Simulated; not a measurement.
**Charge state +1 of Mg_Al in AlN (P6_3mc)**

Aim: the structure, spin and electronic states of Mg_Al in AlN (P6_3mc) with charge +1. The model is a cell of 72 host atoms with 1 Al taken out and 1 Mg put in.

Method: plane-wave PAW DFT, r2SCAN; relaxation and single points of a defect supercell at fixed charge in a uniform background.

In doubt: warnings of the run leave room for a lower electronic state, so energies may not be the lowest and differences between runs may mislead.

## 1. Set-up

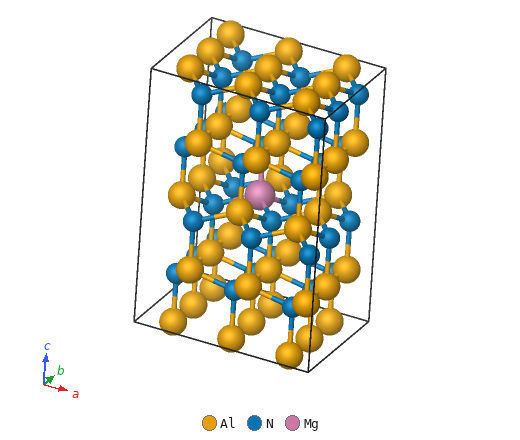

Start, viewed slightly off an axis; aluminium orange, nitrogen blue, magnesium pink. Some periodic images of atoms are drawn too.

The cell holds 72 atoms: 35 Al, 36 N and 1 Mg. Its edges and angles: a = 9.320 Å, b = 9.320 Å, c = 9.956 Å, α = 90.0°, β = 90.0°, γ = 120.0°. It derives from AlN (space group P6_3mc). Nearest the centre at fractional (0.444, 0.556, 0.500): Mg34 at 0.00 Å, N11 at 1.89 Å, N43 at 1.89 Å, N35 at 1.89 Å, N40 at 1.90 Å, Al9 at 3.07 Å, Al13 at 3.07 Å, Al41 at 3.07 Å. The cell carries charge +1.

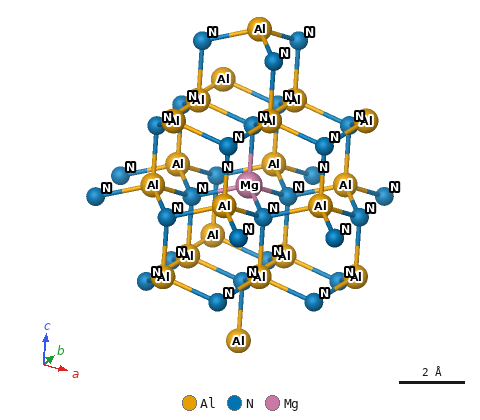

The atoms within 5 Å of the centre.

Structure file:

```xyz
72
Lattice="9.3196 0.0000 0.0000 -4.6598 8.0710 0.0000 0.0000 0.0000 9.9565" Properties=species:S:1:pos:R:3 pbc="T T T"
Al    1.5533    0.8968    2.4852
Al    0.0000    1.7936    4.9743
N     1.5533    0.8968    4.3848
N     0.0000    1.7936    1.8957
Al    1.5533    0.8968    7.4634
Al    0.0000    1.7936    9.9525
N     1.5533    0.8968    9.3631
N     0.0000    1.7936    6.8739
Al    0.0000    3.5871    2.4852
Al   -1.5533    4.4839    4.9743
N     0.0000    3.5871    4.3848
N    -1.5533    4.4839    1.8957
Al    0.0000    3.5871    7.4634
Al   -1.5533    4.4839    9.9525
N     0.0000    3.5871    9.3631
N    -1.5533    4.4839    6.8739
Al   -1.5533    6.2774    2.4852
Al   -3.1065    7.1742    4.9743
N    -1.5533    6.2774    4.3848
N    -3.1065    7.1742    1.8957
Al   -1.5533    6.2774    7.4634
Al   -3.1065    7.1742    9.9525
N    -1.5533    6.2774    9.3631
N    -3.1065    7.1742    6.8739
Al    4.6598    0.8968    2.4852
Al    3.1065    1.7936    4.9743
N     4.6598    0.8968    4.3848
N     3.1065    1.7936    1.8957
Al    4.6598    0.8968    7.4634
Al    3.1065    1.7936    9.9525
N     4.6598    0.8968    9.3631
N     3.1065    1.7936    6.8739
Al    3.1065    3.5871    2.4852
Mg    1.5533    4.4839    4.9743
N     3.1065    3.5871    4.3848
N     1.5533    4.4839    1.8957
Al    3.1065    3.5871    7.4634
Al    1.5533    4.4839    9.9525
N     3.1065    3.5871    9.3631
N     1.5533    4.4839    6.8739
Al    1.5533    6.2774    2.4852
Al    0.0000    7.1742    4.9743
N     1.5533    6.2774    4.3848
N     0.0000    7.1742    1.8957
Al    1.5533    6.2774    7.4634
Al    0.0000    7.1742    9.9525
N     1.5533    6.2774    9.3631
N     0.0000    7.1742    6.8739
Al    7.7663    0.8968    2.4852
Al    6.2130    1.7936    4.9743
N     7.7663    0.8968    4.3848
N     6.2130    1.7936    1.8957
Al    7.7663    0.8968    7.4634
Al    6.2130    1.7936    9.9525
N     7.7663    0.8968    9.3631
N     6.2130    1.7936    6.8739
Al    6.2130    3.5871    2.4852
Al    4.6598    4.4839    4.9743
N     6.2130    3.5871    4.3848
N     4.6598    4.4839    1.8957
Al    6.2130    3.5871    7.4634
Al    4.6598    4.4839    9.9525
N     6.2130    3.5871    9.3631
N     4.6598    4.4839    6.8739
Al    4.6598    6.2774    2.4852
Al    3.1065    7.1742    4.9743
N     4.6598    6.2774    4.3848
N     3.1065    7.1742    1.8957
Al    4.6598    6.2774    7.4634
Al    3.1065    7.1742    9.9525
N     4.6598    6.2774    9.3631
N     3.1065    7.1742    6.8739
```

Known beforehand: the electronic dielectric constant, (4.49, 4.49, 4.72), and the static one, (8.15, 8.15, 9.65), computed on the host (DFPT, PBEsol, on the r2SCAN cell), and a cell off the functional's own equilibrium shifts the ionic part.

The cell's shortest repeat is 9.3 Å.

## 2. Relaxation, r2SCAN

Random displacements of about 0.05 Å break the site symmetry at the start, so that the relaxation can reach a distorted minimum if there is one. Forces are taken at one point at (¼, ¼, ¼). The cell holds 1 electron fewer than the neutral one, with a uniform background that keeps it neutral on the whole.

Contents of qp1.relax/input.yaml:

```yaml
crystal:
  lattice:
    - [3.10652185, 3.0e-08, 0.0]
    - [-1.55326095, 2.69032682, 0.0]
    - [0.0, 0.0, 4.97823886]
  atoms:
    - { symbol: Al, position: [0.66666667, 0.33333333, 0.49920333] }
    - { symbol: Al, position: [0.33333333, 0.66666667, 0.99920333] }
    - { symbol: "N", position: [0.66666667, 0.33333333, 0.88079667] }
    - { symbol: "N", position: [0.33333333, 0.66666667, 0.38079667] }
  supercell: [3, 3, 2]
  defects: [{ substitution: { at: 33, symbol: Mg } }]
total_charge: 1
basis:
  ecutwfc: 500
  xc_grid: 2
hamiltonian:
  xc: r2scan
  pseudopotentials: { kind: paw, paw: { folder: soft_1 } }
kpoints:
  mp_grid: { grid: [1, 1, 1], shift: [0.25, 0.25, 0.25] }
scf:
  occupations: { method: fixed }
  max_iter: 100
output:
  forces: true
  charged_corrections: { epsilon: [4.49, 4.49, 4.72], static_epsilon: [8.15, 8.15, 9.65] }
relax:
  f_tol: 0.02
  max_steps: 80
  random_displacement: { amplitude: 0.05, seed: 2203 }
checkpoint:
  write: "../qp1.relax.run"
  compress: false
  write_wavefunctions: true
  write_every: 100000
```

Launch:

```sh
> dft run input.yaml --threads 4 --pin off --max-ram 7536MiB --backend cpu --events-out ev --progress --plain --runs-dir out
```

Numbers of over 12 decimals in the logs are rounded to 6 here.

The log of the run:

```text
[... repeated set-up lines and file paths are left out, and long positions are rounded to six places ...]
Engine: dft, x86_64-unknown-linux-gnu
Pseudopotentials: kind: paw
Pseudopotential: Al, paw, valence charge 3, recommended cutoff 500 eV (meta_gga), soft_1/Al.paw
Pseudopotential: N, paw, valence charge 5, recommended cutoff 500 eV (meta_gga), soft_1/N.paw
Pseudopotential: Mg, paw, valence charge 10, recommended cutoff 500 eV (meta_gga), soft_1/Mg.paw
Functional definition: r2SCAN
  parameter k0 = 0.174
  parameter k1 = 0.065
  parameter a1 = 4.9479
  exchange = r2scan_x(k0 = k0, k1 = k1, a1 = a1)
  correlation = r2scan_c
Crystal: 72 atoms, lattice volume = 748.907 Å³
Basis set: ecut = 500 eV, 18913 PW (Γ), exchange–correlation on 144×144×150 points (8 copies of the dense FFT grid, shifted against one another)
Bands: 219, of which v1, the nominal top of the filled ones, is band 147 counted from 1 (146 counted from 0)
Symmetry: 1 space group operations
k-points: 1
Non-local potential: Al, projectors of the file, l = 0: 2, l = 1: 2, l = 2: 1
Non-local potential: N, projectors of the file, l = 0: 2, l = 1: 2, l = 2: 1
Non-local potential: Mg, projectors of the file, l = 0: 3, l = 1: 2, l = 2: 1
PAW form: soft (Blöchl's): semilocal exchange-correlation on the pseudo side does not see the compensation charge
PAW frozen core: Al, regenerated for the run's functional (the file was generated under x = pbe(κ = 0.804, μ = 0.219515), c = pbe(β = 0.066725))
PAW frozen core: N, regenerated for the run's functional (the file was generated under x = pbe(κ = 0.804, μ = 0.219515), c = pbe(β = 0.066725))
PAW frozen core: Mg, regenerated for the run's functional (the file was generated under x = pbe(κ = 0.804, μ = 0.219515), c = pbe(β = 0.066725))
PAW one-centre angular grid: Al, 302 points (default); XC on 160 Gauss nodes
PAW one-centre angular grid: N, 302 points (default); XC on 160 Gauss nodes
PAW one-centre angular grid: Mg, 302 points (default); XC on 224 Gauss nodes
Initial density: superposition of atomic densities (chi_scale 0.1, normalization cell, long waves kept (reshape's long-wave potential 0.25 eV rms))
Initial wavefunctions: pseudopotential atomic-orbital guess
Functional: x = r2scan, c = r2scan; τ floored in thin density (d = 2e-4 eV/Å³)
SCF iter   1: F=—  HF=-34852.330241 eV  |F-HF|=—  |Δ(HF+E_count)|=         —  Δρ=1.36e-1  dr2=1.76e2  dr2_τ=1.93e1  ethr=3.10e-3  ⟨swp⟩=5.0  Hψ=692  notcnv=0  defer=68
preconditioner: auto → Resta (q_TF=auto, 2.335 Å⁻¹)  ε∞=3.3  [insulator: Δε(μ)=0.085 eV  Ē_g=15.197 eV  n_scr=156 (ndim 8)  ℏωp=22.9 eV  f_vac=0.000  ε∞_Penn≈3.3]
SCF iter   2: F=—  HF=-34809.192169 eV  |F-HF|=—  |Δ(HF+E_count)|=    4.31e1  Δρ=5.06e-2  dr2=1.54e1  dr2_τ=4.02e0  ethr=3.10e-3  ⟨swp⟩=3.0  Hψ=382  notcnv=0  defer=68
SCF iter   3: F=—  HF=-34813.355685 eV  |F-HF|=—  |Δ(HF+E_count)|=    4.16e0  Δρ=3.24e-2  dr2=9.02e0  dr2_τ=7.78e-1  ethr=3.10e-3  ⟨swp⟩=3.0  Hψ=301  notcnv=0  defer=69
SCF iter   4: F=—  HF=-34813.117600 eV  |F-HF|=—  |Δ(HF+E_count)|=   2.38e-1  Δρ=2.20e-2  dr2=4.92e0  dr2_τ=3.54e-1  ethr=3.07e-3  ⟨swp⟩=2.0  Hψ=339  notcnv=0  defer=68
SCF iter   5: F=—  HF=-34813.641801 eV  |F-HF|=—  |Δ(HF+E_count)|=   5.24e-1  Δρ=2.64e-2  dr2=8.73e0  dr2_τ=4.16e-1  ethr=1.68e-3  ⟨swp⟩=3.0  Hψ=222  notcnv=0  defer=68
SCF iter   6: F=—  HF=-34812.881581 eV  |F-HF|=—  |Δ(HF+E_count)|=   7.60e-1  Δρ=8.93e-3  dr2=8.25e-1  dr2_τ=2.33e-2  ethr=1.68e-3  ⟨swp⟩=2.0  Hψ=230  notcnv=0  defer=69
SCF iter   7: F=—  HF=-34812.795669 eV  |F-HF|=—  |Δ(HF+E_count)|=   8.59e-2  Δρ=5.38e-3  dr2=2.63e-1  dr2_τ=4.70e-3  ethr=2.81e-4  ⟨swp⟩=2.0  Hψ=152  notcnv=0  defer=69
SCF iter   8: F=—  HF=-34812.788997 eV  |F-HF|=—  |Δ(HF+E_count)|=   6.67e-3  Δρ=5.67e-3  dr2=4.05e-1  dr2_τ=1.21e-2  ethr=8.94e-5  ⟨swp⟩=4.0  Hψ=265  notcnv=0  defer=70
SCF iter   9: F=—  HF=-34812.780768 eV  |F-HF|=—  |Δ(HF+E_count)|=   8.23e-3  Δρ=4.02e-3  dr2=1.53e-1  dr2_τ=5.30e-3  ethr=8.94e-5  ⟨swp⟩=2.0  Hψ=152  notcnv=0  defer=70
SCF iter  10: F=—  HF=-34812.773630 eV  |F-HF|=—  |Δ(HF+E_count)|=   7.14e-3  Δρ=1.21e-3  dr2=2.04e-2  dr2_τ=1.14e-3  ethr=5.20e-5  ⟨swp⟩=2.0  Hψ=153  notcnv=0  defer=70
SCF iter  11: F=—  HF=-34812.772457 eV  |F-HF|=—  |Δ(HF+E_count)|=   1.17e-3  Δρ=6.35e-4  dr2=3.65e-3  dr2_τ=1.41e-4  ethr=6.93e-6  ⟨swp⟩=2.0  Hψ=153  notcnv=0  defer=70
SCF iter  12: F=—  HF=-34812.771774 eV  |F-HF|=—  |Δ(HF+E_count)|=   6.83e-4  Δρ=3.13e-4  dr2=8.44e-4  dr2_τ=1.93e-5  ethr=1.24e-6  ⟨swp⟩=1.0  Hψ=219  notcnv=0  defer=69
SCF iter  13: F=—  HF=-34812.771809 eV  |F-HF|=—  |Δ(HF+E_count)|=   3.47e-5  Δρ=3.96e-4  dr2=1.84e-3  dr2_τ=6.48e-5  ethr=2.87e-7  ⟨swp⟩=3.0  Hψ=262  notcnv=0  defer=69
SCF iter  14: F=—  HF=-34812.771745 eV  |F-HF|=—  |Δ(HF+E_count)|=   6.40e-5  Δρ=1.02e-4  dr2=1.20e-4  dr2_τ=5.97e-6  ethr=2.87e-7  ⟨swp⟩=1.0  Hψ=151  notcnv=0  defer=69
SCF iter  15: F=—  HF=-34812.771739 eV  |F-HF|=—  |Δ(HF+E_count)|=   5.57e-6  Δρ=4.18e-5  dr2=1.84e-5  dr2_τ=4.19e-7  ethr=4.08e-8  ⟨swp⟩=1.0  Hψ=151  notcnv=0  defer=69
SCF iter  16: F=-34812.771738 eV  HF=-34812.771739 eV  |F-HF|=9.79e-7  |Δ(HF+E_count)|=   6.13e-7  Δρ=1.30e-5  dr2=1.45e-6  dr2_τ=5.52e-8  ethr=3.40e-9  ⟨swp⟩=3.0  Hψ=516  notcnv=0
SCF 1 converged in 16 iterations: F = -34812.771738 eV  dr2 = 1.45e-6
  greatest PAW one-centre occupation: 1.000 electrons in one spin orbital (limit 2), on the Mg atom at site 33 (counted from 0), in its partial waves of l = 0
relax step   1: F+E_penalty+E_count = -34812.77173770 eV  Δ(F+E_penalty+E_count) = +0.000e0 eV  max|allowed force component| = 3.205e0 eV/Å  Δτ_max = 0.0000 Å  (16 SCF iters, dr2 threshold 1.00e-5 eV, accepted)
[... the SCF cycles and remarks between the steps are left out from here to the last step ...]
relax step   2: F+E_penalty+E_count = -34814.57693817 eV  Δ(F+E_penalty+E_count) = -1.805e0 eV  max|allowed force component| = 1.613e0 eV/Å  Δτ_max = 0.0788 Å  (13 SCF iters, dr2 threshold 1.00e-4 eV, accepted)
relax step   3: F+E_penalty+E_count = -34815.24644727 eV  Δ(F+E_penalty+E_count) = -6.695e-1 eV  max|allowed force component| = 8.463e-1 eV/Å  Δτ_max = 0.2000 Å  (14 SCF iters, dr2 threshold 1.00e-4 eV, accepted)
relax step   4: F+E_penalty+E_count = -34815.36683826 eV  Δ(F+E_penalty+E_count) = -1.204e-1 eV  max|allowed force component| = 3.537e-1 eV/Å  Δτ_max = 0.2000 Å  (38 SCF iters, dr2 threshold 1.00e-4 eV, accepted)
relax step   5: F+E_penalty+E_count = -34815.36520064 eV  Δ(F+E_penalty+E_count) = +1.638e-3 eV  max|allowed force component| = 2.877e-1 eV/Å  Δτ_max = 0.0682 Å  (14 SCF iters, rejected (line search))
[...]
SCF iter   5: F=—  HF=-34815.384127 eV  |F-HF|=—  |Δ(HF+E_count)|=   1.12e-4  Δρ=6.90e-4  dr2=6.30e-3  dr2_τ=1.93e-4  ethr=8.04e-7  ⟨swp⟩=1.0  Hψ=156  notcnv=0  defer=63
SCF iter   6: F=—  HF=-34815.384044 eV  |F-HF|=—  |Δ(HF+E_count)|=   8.31e-5  Δρ=4.61e-4  dr2=2.55e-3  dr2_τ=1.03e-4  ethr=8.04e-7  ⟨swp⟩=1.0  Hψ=156  notcnv=0  defer=63
SCF iter   7: F=—  HF=-34815.383985 eV  |F-HF|=—  |Δ(HF+E_count)|=   5.90e-5  Δρ=2.01e-4  dr2=5.04e-4  dr2_τ=1.14e-5  ethr=8.04e-7  ⟨swp⟩=1.0  Hψ=156  notcnv=0  defer=63
SCF iter   8: F=—  HF=-34815.384007 eV  |F-HF|=—  |Δ(HF+E_count)|=   2.18e-5  Δρ=4.48e-4  dr2=2.75e-3  dr2_τ=7.86e-5  ethr=1.71e-7  ⟨swp⟩=2.0  Hψ=264  notcnv=0  defer=63  recentre
SCF iter   9: F=—  HF=-34815.383967 eV  |F-HF|=—  |Δ(HF+E_count)|=   3.92e-5  Δρ=1.46e-4  dr2=2.73e-4  dr2_τ=1.19e-5  ethr=1.71e-7  ⟨swp⟩=1.0  Hψ=156  notcnv=0  defer=63
SCF iter  10: F=—  HF=-34815.383953 eV  |F-HF|=—  |Δ(HF+E_count)|=   1.44e-5  Δρ=1.18e-4  dr2=1.86e-4  dr2_τ=1.36e-6  ethr=9.30e-8  ⟨swp⟩=1.0  Hψ=156  notcnv=0  defer=63
SCF iter  11: F=—  HF=-34815.383944 eV  |F-HF|=—  |Δ(HF+E_count)|=   8.78e-6  Δρ=4.18e-5  dr2=1.63e-5  dr2_τ=1.00e-6  ethr=6.34e-8  ⟨swp⟩=2.0  Hψ=157  notcnv=0  defer=63
SCF iter  12: F=—  HF=-34815.383442 eV  |F-HF|=—  |Δ(HF+E_count)|=   5.02e-4  Δρ=1.17e-4  dr2=1.78e-4  dr2_τ=5.98e-6  ethr=5.55e-9  ⟨swp⟩=2.0  Hψ=161  notcnv=0  defer=63
SCF iter  13: F=—  HF=-34815.383440 eV  |F-HF|=—  |Δ(HF+E_count)|=   1.96e-6  Δρ=2.73e-5  dr2=9.87e-6  dr2_τ=4.64e-8  ethr=5.55e-9  ⟨swp⟩=1.0  Hψ=156  notcnv=0  defer=63
SCF iter  14: F=—  HF=-34815.383440 eV  |F-HF|=—  |Δ(HF+E_count)|=   1.02e-7  Δρ=4.66e-6  dr2=2.57e-7  dr2_τ=1.61e-8  ethr=3.36e-9  ⟨swp⟩=1.0  Hψ=156  notcnv=0  defer=63
SCF iter  15: F=—  HF=-34815.383440 eV  |F-HF|=—  |Δ(HF+E_count)|=   7.22e-9  Δρ=5.35e-6  dr2=3.65e-7  dr2_τ=1.37e-8  ethr=8.75e-11  ⟨swp⟩=1.0  Hψ=156  notcnv=0  defer=63
SCF iter  16: F=—  HF=-34815.383440 eV  |F-HF|=—  |Δ(HF+E_count)|=   5.59e-9  Δρ=7.06e-6  dr2=5.48e-7  dr2_τ=2.19e-8  ethr=8.75e-11  ⟨swp⟩=1.0  Hψ=156  notcnv=0  defer=63
SCF iter  17: F=-34815.383440 eV  HF=-34815.383440 eV  |F-HF|=5.87e-8  |Δ(HF+E_count)|=   1.07e-8  Δρ=2.58e-6  dr2=7.03e-8  dr2_τ=3.32e-10  ethr=3.40e-11  ⟨swp⟩=2.0  Hψ=381  notcnv=0
SCF 7 converged in 17 iterations: F = -34815.383440 eV  dr2 = 7.03e-8
relax step   7: F+E_penalty+E_count = -34815.38343968 eV  Δ(F+E_penalty+E_count) = -3.302e-4 eV  max|allowed force component| = 7.875e-3 eV/Å  Δτ_max = 0.0065 Å  (17 SCF iters, accepted)
NSCF: frozen V_eff on 1 k-points
the band table was solved once a step of the walk had ended and its energy, with any forces and stress, was formed, with the checks that follow a solve (1186 applications of the Hamiltonian). They found nothing against the state; [...]
iter 1 solved again at ethr=2.23e-11 eV; its pass at ethr=3.10e-3 eV (dr2=6.54e-8 eV) is discarded
SCF iter   1: F=—  HF=-34815.383440 eV  |F-HF|=—  |Δ(HF+E_count)|=         —  Δρ=2.58e-6  dr2=7.05e-8  dr2_τ=3.34e-10  ethr=2.23e-11  ⟨swp⟩=1.0  Hψ=608  notcnv=0
SCF iter   2: F=—  HF=-34815.383440 eV  |F-HF|=—  |Δ(HF+E_count)|=   1.15e-7  Δρ=2.40e-5  dr2=6.45e-6  dr2_τ=2.20e-7  ethr=2.23e-11  ⟨swp⟩=3.0  Hψ=516  notcnv=0  recentre
SCF iter   3: F=—  HF=-34815.383440 eV  |F-HF|=—  |Δ(HF+E_count)|=   1.11e-7  Δρ=5.93e-6  dr2=4.66e-7  dr2_τ=1.56e-8  ethr=2.23e-11  ⟨swp⟩=2.0  Hψ=266  notcnv=0
SCF iter   4: F=-34815.383440 eV  HF=-34815.383440 eV  |F-HF|=9.09e-10  |Δ(HF+E_count)|=   5.37e-9  Δρ=4.13e-7  dr2=1.60e-9  dr2_τ=8.70e-11  ethr=2.23e-11  ⟨swp⟩=1.0  Hψ=379  notcnv=0
SCF 8 converged in 4 iterations: F = -34815.383440 eV  dr2 = 1.60e-9
NSCF: frozen V_eff on 1 k-points
the band table was solved once a step of the walk had ended and its energy, with any forces and stress, was formed, with the checks that follow a solve (788 applications of the Hamiltonian). They found nothing against the state; [...]
SCF converged after 4 iterations
Free energy (F): -34815.383440 eV
Harris-Foulkes:  -34815.383440 eV  (|F-HF|=9.09e-10)
Internal energy: -34815.383440 eV  (E = F + TS)
E sigma→0 (E₀):  -34815.383440 eV
Fermi energy:    6.714547 eV
--- Per-component energies (eV) ---
  E_band       = 62.326051
  E_kinetic    = 5708.164115
  E_local      = -9478.827981  (includes V_loc(G=0)·N_el)
  E_nonlocal   = 1757.718181
  E_hartree    = 3509.426076
  E_xc         = -3445.580878
  E_vxc        = -4233.694596  (∫ρ·V_xc dr)
  E_paw        = -21606.406580  (= ΣΔE_a)
  E_vpaw       = -936.961355  (= ΣTr[D̂ρ^β])
  E_aug_tail   = 0.000378  (compensation charges beyond the density's cutoff)
  E_vtau       = 227.075184  (kinetic-family band-sum trace: ∫τ·v_τ [+ j·A + Jᵃ·Aᵃ] dr)
  E_ewald      = -11256.682426
  E_core_change = -3.194324  (= ΣΔE_core)
  E_smearing   = -0.000000  (= −TS)
  E_closure    = -0.000000  (closes the sum)
  E_deformation_potential = 17.233090  (in the stress; not in F)
  Σ components = -34815.383440   (vs F -34815.383440, Δ=0.00e0)
--- Forces (eV/Å), atoms counted from 1 ---
  atom   1  Al    -0.00038383     0.00149061     0.00074656
  atom   2  Al     0.00230873    -0.00201332     0.00460751
  [... 6 atoms left out ...]
  atom   9  Al    -0.00257954    -0.00015890    -0.00334682
  [... 1 atom left out ...]
  atom  11  N     -0.00457306    -0.00228425    -0.00469892
  [... 1 atom left out ...]
  atom  13  Al     0.00271201     0.00120473     0.00605678
  [... 20 atoms left out ...]
  atom  34  Mg     0.00413460     0.00383765     0.00333823
  atom  35  N      0.00287274    -0.00003770     0.00187566
  [... 1 atom left out ...]
  atom  37  Al    -0.00404771     0.00223498     0.00129168
  [... 2 atoms left out ...]
  atom  40  N      0.00271607     0.00055254    -0.00807001
  atom  41  Al     0.00104417     0.00084695    -0.00468676
  [... 1 atom left out ...]
  atom  43  N      0.00210547     0.00008485     0.00243502
  [... 1 atom left out ...]
  atom  45  Al    -0.00035525    -0.00451778     0.00070639
  [... 27 atoms left out ...]
  max |Σ_I F_I| component: 1.23e-2 eV/Å
--- Charged-cell corrections in eV (Makov–Payne, q = +1.000 e, ε = [8.150, 8.150, 9.650]) ---
  F (periodic)     = -34815.383440  (uncorrected; the corrections below are reported, never added to it)
  E_corr1          = +0.262777  (monopole, q²α_M/2ε̄L, of the cell on which ε is isotropic)
  F Makov-Payne    = -34815.120662  (F + E_corr1; no measured alignment; for a localised charge, not one spread in a band: unchecked)
  no potential alignment in this run, which stands beside a crystal: run the host's input off dft write-host-input, and read the two finished runs by dft place-levels (neither reads a slab, a wire or a sheet, whose cell leaves a vacuum)
--- Band table (eV) ---
  k-point 0: bands = ["-68.2596", "-33.4091", "-33.3710", "-33.3569", [... 211 left out ...] "17.7810", "17.8520", "17.8879", "17.9161"]
--- Relaxed structure (7 steps of the walk, 6 accepted, 0 SCFs on fresh bases) ---
  F+E_penalty+E_count = -34815.38343968 eV   max|allowed force component| = 7.875e-3 eV/Å
  atoms:
    - { symbol: Al, position: [0.221635, 0.111417, 0.249983] }
    - { symbol: Al, position: [0.110163, 0.222616, 0.499437] }
    [... 6 atoms left out ...]
    - { symbol: Al, position: [0.218127, 0.442754, 0.250129] }
    [... 1 atom left out ...]
    - { symbol: N, position: [0.207746, 0.438151, 0.437363] }
    [... 1 atom left out ...]
    - { symbol: Al, position: [0.219212, 0.443153, 0.749848] }
    [... 20 atoms left out ...]
    - { symbol: Mg, position: [0.443737, 0.555341, 0.495838] }
    - { symbol: N, position: [0.564609, 0.436215, 0.437759] }
    [... 1 atom left out ...]
    - { symbol: Al, position: [0.557291, 0.442777, 0.751111] }
    [... 2 atoms left out ...]
    - { symbol: N, position: [0.446119, 0.556082, 0.707300] }
    - { symbol: Al, position: [0.555182, 0.778533, 0.249333] }
    [... 1 atom left out ...]
    - { symbol: N, position: [0.563195, 0.794378, 0.437933] }
    [... 1 atom left out ...]
    - { symbol: Al, position: [0.557491, 0.781159, 0.750849] }
    [... 27 atoms left out ...]
```

Run time: 2.5 min. Hardware: 4 threads of AMD EPYC 7R13 (Zen 3), shared host; peak memory 1.7 GiB; 9.5 min of CPU time.

(Continued in part 2 of 2.)

[Logs are printed without paths, hosts, clocks, repeated set-up lines and the standing remarks that a program may print on its own settings, such as how far it seeks lower states.]

[Hosts, paths, dates, database ids (printed as entryN), source tags and the programs' standing remarks are cut or masked in the printed files.]

[A defect's name tells the site on which it was built; relaxed atoms can leave that site.]

[For some hosts the program warned that the k-mesh of the response run may be too coarse for force constants and the static dielectric constant; such warnings are not shown here.]
